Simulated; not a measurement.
# Infrared lines of CO₂

CO₂ (space group Cmce, No. 64); a = 5.112 Å, b = 4.628 Å and c = 6.202 Å. The modes were computed with LDA by linear response (a plane-wave cutoff of 1143 eV and 8 × 8 × 4 k-points). Each line is drawn with a width of 10 cm⁻¹, chosen for the plot; the lines are those of transverse modes, and the longitudinal ones of polar modes lie higher.

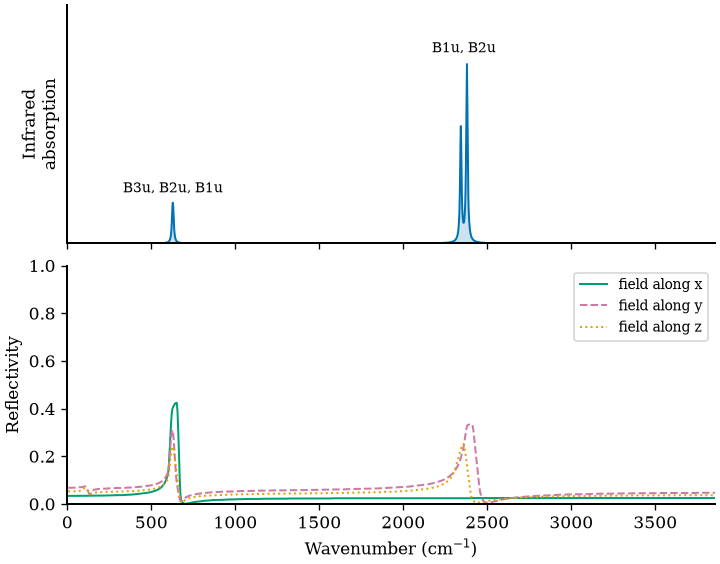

Of the 18 modes at the zone centre three are acoustic. The other 15 lie at 15 frequencies. The strongest infrared line is the B2u one at 2378.4 cm⁻¹. The reflectivity treats each mode as an oscillator whose damping is assumed to be 2 % of its frequency.

The run says nothing on whether this crystal structure is the stable one.

Cost of the run (DFPT phonons, LDA, CO2, 6 atoms, k-mesh 8×8×4, cutoff 1142.9 eV): 2.7 min of wall time on 4 threads of Arm Neoverse V2, shared host.
